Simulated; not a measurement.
# Spin–orbit coupling in the absorption of Li₂PbSiS₄

Li₂PbSiS₄ in the tetragonal space group I4̄2m, with a = 6.462 Å and c = 7.733 Å. Both runs use PBE on 6 × 6 × 6 k-points, from independent transitions between the bands; one adds spin–orbit coupling. The plot shows ε₂ for a field along the optic axis.

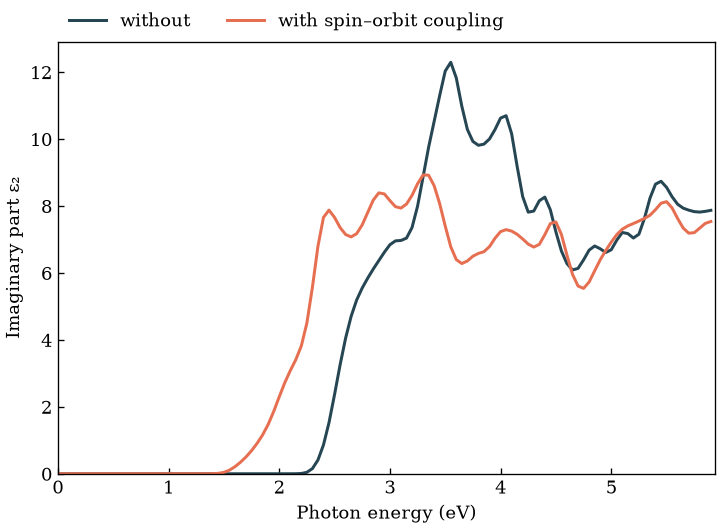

```
                     run  smallest vertical gap (eV)  ε∞, field along the optic axis
                 without                        2.44                            7.74
with spin–orbit coupling                        1.62                            8.33
```

The coupling changes the smallest vertical gap by −0.82 eV. In the range drawn the two curves lie at most 55 % of the tallest peak apart. Small bumps can be left over from the k-mesh. Excitons are missing, so measured absorption is stronger near its onset. Local fields are left out. PBE as a rule gives too small a gap.

Unless a measurement is named, the values are calculated.

Measured cost of the runs behind these results (SCF and optical response, Li2SiPbS4, 8 atoms, k-mesh 5×5×5, cutoff 420 eV, dense mesh 6×6×6), all on 4 threads of Arm Neoverse V2, shared host:

| level | wall time |
| --- | --- |
| PBE | 59 s |
| PBE, spin-orbit | 6.1 min |
